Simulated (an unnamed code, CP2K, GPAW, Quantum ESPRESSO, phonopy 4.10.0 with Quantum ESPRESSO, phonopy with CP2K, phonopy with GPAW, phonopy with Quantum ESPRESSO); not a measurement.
# InAs (Fm-3m): frozen phonons in the unit cell

Wanted: relaxed cell and Γ modes of InAs (Fm-3m), from more than one program.

Program: Quantum ESPRESSO 7.5. Level of theory: DFT LDA, scalar-relativistic, plane waves, PseudoDojo norm-conserving pseudopotentials (first level). Results are calculated unless marked as measured.

**1. Starting point**

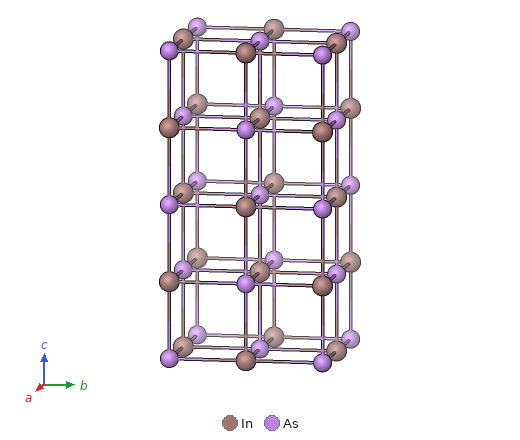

Start, viewed slightly off an axis; indium brown, arsenic purple. 1×1×2 cells are drawn. This picture shows the conventional cell, with its axes. Some periodic images of atoms are drawn too.

**2. A probe with smearing**

A cheap run with smearing and empty bands tells whether the crystal has a gap, which sets the smearing width and the k meshes later on.

This step: DFT LDA, scalar-relativistic, plane waves, PAW; PAW set soft_1 (unnamed code).

input.yaml reads:

```yaml
crystal:
  lattice:
    - [-2.877304, 0.0, 2.877304]
    - [0.0, 2.877304, 2.877304]
    - [-2.877304, 2.877304, 0.0]
  atoms:
    - { symbol: In, position: [0.5, 0.5, 0.5] }
    - { symbol: As, position: [0.0, 0.0, 0.0] }
kpoints:
  mp_grid: { grid: [6, 6, 6] }
hamiltonian:
  xc: lda
  pseudopotentials: { kind: paw, paw: { folder: soft_1 }, xc_functional: pbe }
scf:
  occupations: { method: gaussian, width: 0.1 }
output:
  forces: true
  stress: true
  eigenvalues: true
```

The run is started by

```
$ dft run input.yaml --threads 4 --pin off --max-ram 9216MiB --backend cpu --events-out ev --progress --plain --runs-dir out
```

Numbers of over 12 decimals in the logs are rounded to 6 here.

The program printed:

```text
Engine: dft, aarch64-unknown-linux-gnu
Pseudopotentials: kind: paw
Pseudopotential: In, paw, valence charge 13, recommended cutoff 420 eV (normal), soft_1/In.paw
Pseudopotential: As, paw, valence charge 15, recommended cutoff 420 eV (normal), soft_1/As.paw
Functional definition: SPW92
  exchange = slater_x
  correlation = pw_c
Crystal: 2 atoms, lattice volume = 47.642 Å³
Basis set: ecut = 420 eV, 941 PW (Γ)
Bands: 18, of which v1, the nominal top of the filled ones, is band 14 counted from 1 (13 counted from 0)
Symmetry: 48 space group operations
Space group: Fm-3m (ITA 225), of the structure as read, at distance tolerance 3.6e-5 Å
k-points: 16 of 216
Non-local potential: In, projectors of the file, l = 0: 2, l = 1: 2, l = 2: 2, l = 3: 1
Non-local potential: As, projectors of the file, l = 0: 2, l = 1: 2, l = 2: 3, l = 3: 1
[...]
E_ewald      = -2791.834149
  E_core_change = 2.359764  (= ΣΔE_core)
  E_smearing   = -0.009551  (= −TS)
  E_closure    = 0.000000  (closes the sum)
  Σ components = -10230.999066   (vs F -10230.999066, Δ=0.00e0)
--- Forces (eV/Å), atoms counted from 1 ---
  atom   1  In    -0.00000000    -0.00000000     0.00000000
  atom   2  As     0.00000000     0.00000000     0.00000000
  max |Σ_I F_I| component: 4.19e-29 eV/Å
--- Stress (GPa, compression-positive) ---
       -5.113249      -0.000000       0.000000
       -0.000000      -5.113249      -0.000000
       -0.000000      -0.000000      -5.113249
  P = ⅓ Tr σ = -5.1132 GPa (-51.132 kbar)
--- Band table (eV; the first three rows and the last of 16) ---
  k-point 0: bands = [... 10 lower, -2.8549, 8.4034, 9.0841, 9.0841, 9.0841, 16.5397, 16.5397, 16.5397]
  k-point 1: bands = [... 10 lower, -2.5603, 6.1733, 9.1395, 9.1395, 10.8103, 14.8095, 14.9721, 14.9721]
  k-point 2: bands = [... 10 lower, -1.7845, 3.8571, 9.3290, 9.3290, 11.4164, 13.2281, 13.2281, 13.8236]
  k-point 15: bands = [... 10 lower, -0.3207, 4.6933, 5.0667, 6.2370, 10.0068, 14.6986, 14.8566, 17.5936]
[key lines of the parts left out:]
SCF converged after 8 iterations
Free energy (F): -10230.999066 eV
Fermi energy:    9.331082 eV
```

Wall time 0.44 s (4 threads of Arm Neoverse V2, shared host); peak memory 0.29 GiB.

Numbers from this step:

* pressure: -5.113 GPa
* volume per atom: 23.82 Å³
* gap on the k-mesh: 0 eV

No gap opens on this mesh, so smearing is kept; the start stands at -5.1 GPa.

**3. Relaxing the cell, Quantum ESPRESSO LDA**

A level has its own equilibrium cell, which is sought here; levels that aren't relaxed below take the first one's cell. Plane waves with PseudoDojo NC potentials: the basis doesn't move with the atoms and converges with the cutoff.

This step: DFT LDA, scalar-relativistic, plane waves, PseudoDojo norm-conserving pseudopotentials (Quantum ESPRESSO 7.5).

relax.py reads:

```python
import os
import numpy as np
from ase.io import read, write
from ase.calculators.espresso import Espresso, EspressoProfile
from ase.constraints import FixSymmetry
from ase.optimize import BFGS
from ase.filters import FrechetCellFilter

def calculator(label):
    return Espresso(profile=EspressoProfile(command='mpirun -n 4 pw.x -nk 4', pseudo_dir=os.path.abspath('pseudo')), directory=label,
                    pseudopotentials={'In': 'In.upf', 'As': 'As.upf'}, kpts=(12, 12, 12),
                    input_data=dict(ecutwfc=84.0, ecutrho=336.0, occupations='smearing', smearing='fd', degauss=0.00735, conv_thr=1e-10,
                                    mixing_beta=0.7, electron_maxstep=200, tprnfor=True, tstress=True))

atoms = read('POSCAR')
atoms.set_constraint(FixSymmetry(atoms, symprec=1e-3))
atoms.calc = calculator('relax')
opt = BFGS(FrechetCellFilter(atoms), trajectory='relax.traj')
if not opt.run(fmax=0.002, steps=80):
    raise RuntimeError('relaxation not converged')
print('cell', atoms.cell.cellpar().round(4), 'volume per atom', round(atoms.get_volume() / len(atoms), 4))
```

POSCAR reads:

```
In As
 1.0000000000000000
    -2.8773040000000001    0.0000000000000000    2.8773040000000001
     0.0000000000000000    2.8773040000000001    2.8773040000000001
    -2.8773040000000001    2.8773040000000001    0.0000000000000000
 In  As 
   1   1
Direct
  0.5000000000000000  0.5000000000000000  0.5000000000000000
 -0.0000000000000000  0.0000000000000000 -0.0000000000000000
```

The run is started by

```
$ python relax.py
```

The program printed:

```text
[clock times left out]
Step          Energy          fmax
BFGS:    0    -4686.529505        0.753707
BFGS:    1    -4686.551632        0.617757
BFGS:    2    -4686.592098        0.088611
BFGS:    3    -4686.592860        0.008275
BFGS:    4    -4686.592864        0.000101
cell [ 3.9606  3.9606  3.9606 60.     60.     60.    ] volume per atom 21.9648
```

The steps of the relaxation:

```tsv
step	energy less that of the first step (eV)	volume (Å³)
1	0.0000	47.64
2	-0.0221	46.88
3	-0.0626	43.56
4	-0.0634	43.96
5	-0.0634	43.93
```

```tsv
conventional cell, symmetrised	before	after	change
a (Å)	5.755	5.601	-2.7 %
b (Å)	5.755	5.601	-2.7 %
c (Å)	5.755	5.601	-2.7 %
volume (Å³/atom)	23.82	21.96	-7.8 %
```

The relaxed structure:

```
In As
1.0
    -2.80054    0.00000    2.80054
     0.00000    2.80054    2.80054
    -2.80054    2.80054    0.00000
In As
1 1
Direct
  0.50000 0.50000 0.50000
  0.00000 0.00000 0.00000
```

Worked out from the results:

```yaml
volume_per_atom: 21.96 Å³
```

The cutoff is raised for this step, since the stress converges more slowly than the forces and a low one would shrink the cell.

**4. Displaced cells, Quantum ESPRESSO LDA (own cell)**

At the zone centre all cells move alike, so single atoms of the unit cell are moved, by 0.03 Å along the few directions that symmetry leaves unlike.

forces.py reads:

```python
import os
import numpy as np
from ase.io import read, write
from ase.calculators.espresso import Espresso, EspressoProfile
from glob import glob

def calculator(label):
    return Espresso(profile=EspressoProfile(command='mpirun -n 4 pw.x -nk 4', pseudo_dir=os.path.abspath('pseudo')), directory=label,
                    pseudopotentials={'In': 'In.upf', 'As': 'As.upf'}, kpts=(12, 12, 12),
                    input_data=dict(ecutwfc=68.0, ecutrho=272.0, occupations='smearing', smearing='fd', degauss=0.00735, conv_thr=1e-10,
                                    mixing_beta=0.7, electron_maxstep=200, tprnfor=True, tstress=False))

forces = []
for name in sorted(glob('POSCAR-*')):
    atoms = read(name, format='vasp')
    atoms.calc = calculator(name.replace('POSCAR', 'disp'))
    forces.append(atoms.get_forces())
    print(name, 'energy', round(atoms.get_potential_energy(), 6), 'eV  largest force', round(float(abs(forces[-1]).max()), 5), 'eV/A', flush=True)
np.save('forces.npy', np.array(forces))
```

POSCAR reads:

```
In As
 1.0000000000000000
    -2.8005436999999982    0.0000000000000000    2.8005436999999986
     0.0000000000000000    2.8005436999999991    2.8005436999999973
    -2.8005436999999982    2.8005437000000004    0.0000000000000000
 In  As 
   1   1
Direct
  0.5000000000000000  0.4999999999999999  0.5000000000000000
  0.0000000000000000  0.0000000000000000 -0.0000000000000000
```

displace.py reads:

```python
import phonopy
from phonopy.interface.calculator import read_crystal_structure, write_supercells_with_displacements

cell, info = read_crystal_structure('POSCAR', interface_mode='vasp')
ph = phonopy.Phonopy(cell, supercell_matrix=[1, 1, 1], primitive_matrix='P')
ph.generate_displacements(distance=0.03)
write_supercells_with_displacements('vasp', ph.supercell, ph.supercells_with_displacements)
ph.save('phonopy_disp.yaml')
print(len(ph.supercells_with_displacements), 'displaced supercells of', len(ph.supercell), 'atoms')
```

The run is started by

```
$ python displace.py
$ python forces.py
```

The program printed:

```text
POSCAR-001 energy -4686.384708 eV  largest force 0.05681 eV/A
POSCAR-002 energy -4686.384708 eV  largest force 0.05681 eV/A
```

The largest force component is 0.057 eV/Å.

**5. From forces to phonons, Quantum ESPRESSO LDA (own cell)**

Forces over shifts give the constants, symmetry fills in the rest, and the drift of the forces is removed so that the acoustic modes vanish at Γ.

phonons.py reads:

```python
import numpy as np
import phonopy

ph = phonopy.load('phonopy_disp.yaml', produce_fc=False, is_nac=False)
f = np.load('forces.npy')
ph.forces = f - f.mean(axis=1, keepdims=True)
ph.produce_force_constants()
ph.symmetrize_force_constants()
ph.run_qpoints([[0, 0, 0]])
print('THz', np.round(ph.qpoints.frequencies[0], 3))
ph.set_irreps([0, 0, 0], degeneracy_tolerance=0.05)
ph.show_irreps()
```

The run is started by

```
$ python phonons.py
```

The program printed:

```text
THz [0.  0.  0.  3.8 3.8 3.8]

-------------------------------
  Irreducible representations
-------------------------------
q-point: [0. 0. 0.]
Point group: m-3m
Point group at q-point: m-3m

Original rotation matrices:

     1         2         3         4         5         6
 --------  --------  --------  --------  --------  --------
  1  0  0  -1  0  0   1  1  1  -1 -1 -1   0  1  0   0 -1  0
  0  1  0   0 -1  0   0  0 -1   0  0  1   1  0  0  -1  0  0
  0  0  1   0  0 -1  -1  0  0   1  0  0  -1 -1 -1   1  1  1

     7         8         9        10        11        12
 --------  --------  --------  --------  --------  --------
  0  0 -1   0  0  1   0  0  1   0  0 -1  -1  0  0   1  0  0
  1  1  1  -1 -1 -1  -1 -1 -1   1  1  1   0 -1  0   0  1  0
  0 -1  0   0  1  0   1  0  0  -1  0  0   1  1  1  -1 -1 -1

    13        14        15        16        17        18
 --------  --------  --------  --------  --------  --------
 -1 -1 -1   1  1  1   0 -1  0   0  1  0   0  0  1   0  0 -1
  0  0  1   0  0 -1  -1  0  0   1  0  0   0  1  0   0 -1  0
  0  1  0   0 -1  0   0  0 -1   0  0  1  -1 -1 -1   1  1  1

    19        20        21        22        23        24
 --------  --------  --------  --------  --------  --------
 -1  0  0   1  0  0  -1 -1 -1   1  1  1   0 -1  0   0  1  0
  0  0 -1   0  0  1   1  0  0  -1  0  0   1  1  1  -1 -1 -1
  0 -1  0   0  1  0   0  0  1   0  0 -1  -1  0  0   1  0  0

    25        26        27        28        29        30
 --------  --------  --------  --------  --------  --------
  1  0  0  -1  0  0   1  1  1  -1 -1 -1   0  1  0   0 -1  0
 -1 -1 -1   1  1  1   0 -1  0   0  1  0   0  0  1   0  0 -1
  0  1  0   0 -1  0   0  0 -1   0  0  1   1  0  0  -1  0  0

    31        32        33        34        35        36
 --------  --------  --------  --------  --------  --------
  0  0 -1   0  0  1  -1 -1 -1   1  1  1   0 -1  0   0  1  0
[...]
37        38        39        40        41        42
 --------  --------  --------  --------  --------  --------
[...]
43        44        45        46        47        48
 --------  --------  --------  --------  --------  --------
[...]
Transformation matrix:

-0.500  0.000 -0.500
 0.000  0.500  0.500
 0.500  0.500  0.000

Rotation matrices after transformation matrix:

     E         i        C4        S4       C4^2       sgh
 --------  --------  --------  --------  --------  --------
[...]
C4        S4       C4^2       sgh       C2        sgd
 --------  --------  --------  --------  --------  --------
[...]
C4^2       sgh       C2        sgd       C3        S6
 --------  --------  --------  --------  --------  --------
[...]
C2        sgd       C3        S6        C4        S4
 --------  --------  --------  --------  --------  --------
[...]
C3        S6        C2        sgd       C3        S6
 --------  --------  --------  --------  --------  --------
[...]
C4        S4        C3        S6        C4        S4
 --------  --------  --------  --------  --------  --------
[...]
0  1  0   0 -1  0   0  0  1   0  0 -1   0  0  1   0  0 -1
  1  0  0  -1  0  0   1  0  0  -1  0  0   0 -1  0   0  1  0

    C3        S6        C2        sgd       C3        S6
 --------  --------  --------  --------  --------  --------
  0 -1  0   0  1  0  -1  0  0   1  0  0   0 -1  0   0  1  0
  0  0  1   0  0 -1   0  0  1   0  0 -1   0  0 -1   0  0  1
 -1  0  0   1  0  0   0  1  0   0 -1  0   1  0  0  -1  0  0

    C2        sgd       C3        S6        C4        S4
 --------  --------  --------  --------  --------  --------
 -1  0  0   1  0  0   0  1  0   0 -1  0   1  0  0  -1  0  0
  0  0 -1   0  0  1   0  0 -1   0  0  1   0  0 -1   0  0  1
  0 -1  0   0  1  0  -1  0  0   1  0  0   0  1  0   0 -1  0

Character table:

  1 (   0.000): T1u
    ( 3,   0.0) ( 3, 180.0) ( 1,   0.0) ( 1, 180.0) ( 1, 180.0) ( 1,   0.0)
    ( 1,   0.0) ( 1, 180.0) ( 1, 180.0) ( 1,   0.0) ( 1, 180.0) ( 1,   0.0)
    ( 1, 180.0) ( 1,   0.0) ( 1, 180.0) ( 1,   0.0) ( 0,   0.0) ( 0,   0.0)
    ( 1, 180.0) ( 1,   0.0) ( 0,   0.0) ( 0,   0.0) ( 1,   0.0) ( 1, 180.0)
    ( 0,   0.0) ( 0,   0.0) ( 1, 180.0) ( 1,   0.0) ( 0,   0.0) ( 0,   0.0)
    ( 1,   0.0) ( 1, 180.0) ( 0,   0.0) ( 0,   0.0) ( 1,   0.0) ( 1, 180.0)
    ( 0,   0.0) ( 0,   0.0) ( 1, 180.0) ( 1,   0.0) ( 0,   0.0) ( 0,   0.0)
    ( 1, 180.0) ( 1,   0.0) ( 0,   0.0) ( 0,   0.0) ( 1,   0.0) ( 1, 180.0)

  4 (   3.800): T1u
    ( 3,   0.0) ( 3, 180.0) ( 1,   0.0) ( 1, 180.0) ( 1, 180.0) ( 1,   0.0)
    ( 1,   0.0) ( 1, 180.0) ( 1, 180.0) ( 1,   0.0) ( 1, 180.0) ( 1,   0.0)
    ( 1, 180.0) ( 1,   0.0) ( 1, 180.0) ( 1,   0.0) ( 0,   0.0) ( 0,   0.0)
    ( 1, 180.0) ( 1,   0.0) ( 0,   0.0) ( 0,   0.0) ( 1,   0.0) ( 1, 180.0)
    ( 0,   0.0) ( 0,   0.0) ( 1, 180.0) ( 1,   0.0) ( 0,   0.0) ( 0,   0.0)
    ( 1,   0.0) ( 1, 180.0) ( 0,   0.0) ( 0,   0.0) ( 1,   0.0) ( 1, 180.0)
    ( 0,   0.0) ( 0,   0.0) ( 1, 180.0) ( 1,   0.0) ( 0,   0.0) ( 0,   0.0)
    ( 1, 180.0) ( 1,   0.0) ( 0,   0.0) ( 0,   0.0) ( 1,   0.0) ( 1, 180.0)
```

Numbers from this step:

- highest optical zone-centre mode (no LO-TO term): 126.7 cm⁻¹
- lowest optical zone-centre mode: 126.7 cm⁻¹

No LO-TO term; unit eigenvectors of the mass-weighted matrix. Modes at Γ, with each element's share of the kinetic energy:

```tsv
mode	frequency (cm⁻¹)	symmetry	In %	As %
1	0.0	T1u	61	39
2	0.0	T1u	61	39
3	0.0	T1u	61	39
4	126.7	T1u	39	61
5	126.7	T1u	39	61
6	126.7	T1u	39	61
```

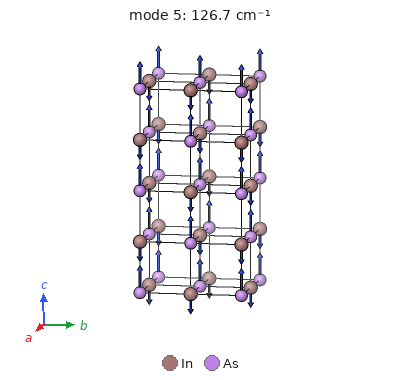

Displacement patterns of mode 5 at Γ; arrows are exaggerated. 1×1×2 conventional cells are drawn. Some periodic images of atoms are drawn too.

The lowest optical mode at Γ lies at 127 cm⁻¹.

**6. Forces on displaced atoms, CP2K LDA DZVP-MOLOPT-SR-GTH**

Gaussian orbitals (DZVP-MOLOPT-SR-GTH) carry the states and a plane-wave grid the density; both limit the forces.

This step: DFT LDA, Gaussian and plane waves, DZVP-MOLOPT-SR-GTH basis, GTH pseudopotentials (CP2K 2026.2).

forces.py reads:

```python
import os
import numpy as np
from ase.io import read, write
from ase.units import Rydberg
from ase.calculators.cp2k import CP2K
from glob import glob

INP = '''&FORCE_EVAL
 &DFT
  &XC
   &XC_FUNCTIONAL PADE
   &END
  &END
  &MGRID
   REL_CUTOFF 60
  &END
  &QS
   EPS_DEFAULT 1E-12
  &END
  &KPOINTS
   SCHEME MONKHORST-PACK 14 14 14
   GAMMA_CENTERED T
  &END
  &SCF
   EPS_SCF 2E-8
   SCF_GUESS ATOMIC
   ADDED_MOS 8
   &DIAGONALIZATION
   &END
   &MIXING
    METHOD BROYDEN_MIXING
    ALPHA 0.2
    NBUFFER 10
   &END
   &SMEAR
    METHOD FERMI_DIRAC
    ELECTRONIC_TEMPERATURE 1160
   &END
  &END
 &END
&END'''

def calculator(label):
    return CP2K(command='mpirun -n 4 cp2k.psmp -s', label=label, xc=None, basis_set='DZVP-MOLOPT-SR-GTH', basis_set_file='BASIS_MOLOPT',
                potential_file='GTH_POTENTIALS', pseudo_potential='GTH-PADE', cutoff=800 * Rydberg, max_scf=200,
                stress_tensor=False, print_level='MEDIUM', inp=INP)

forces = []
for name in sorted(glob('POSCAR-*')):
    atoms = read(name, format='vasp')
    atoms.calc = calculator(name.replace('POSCAR', 'disp'))
    forces.append(atoms.get_forces())
    print(name, 'energy', round(atoms.get_potential_energy(), 6), 'eV  largest force', round(float(abs(forces[-1]).max()), 5), 'eV/A', flush=True)
    atoms.calc.close()
np.save('forces.npy', np.array(forces))
```

POSCAR is that of step 4.

displace.py is that of step 4.

The run is started by

```
$ python displace.py
$ python forces.py
```

The program printed:

```text
POSCAR-001 energy -1707.648352 eV  largest force 0.0601 eV/A
POSCAR-002 energy -1707.648352 eV  largest force 0.0601 eV/A
```

Numbers from this step:

```
net force left over, by displaced cell : 0, 0 eV/Å
```

The largest force component is 0.060 eV/Å.

(Continued in part 2 of 2.)

[Host names and launcher messages were left out of these logs when they were recorded.]

[Logs are printed without paths, hosts, clocks, repeated set-up lines and the standing remarks that a program may print on its own settings, such as how far it seeks lower states.]

[Hosts, paths, dates, database ids (printed as entryN), source tags and the programs' standing remarks are cut or masked in the printed files.]
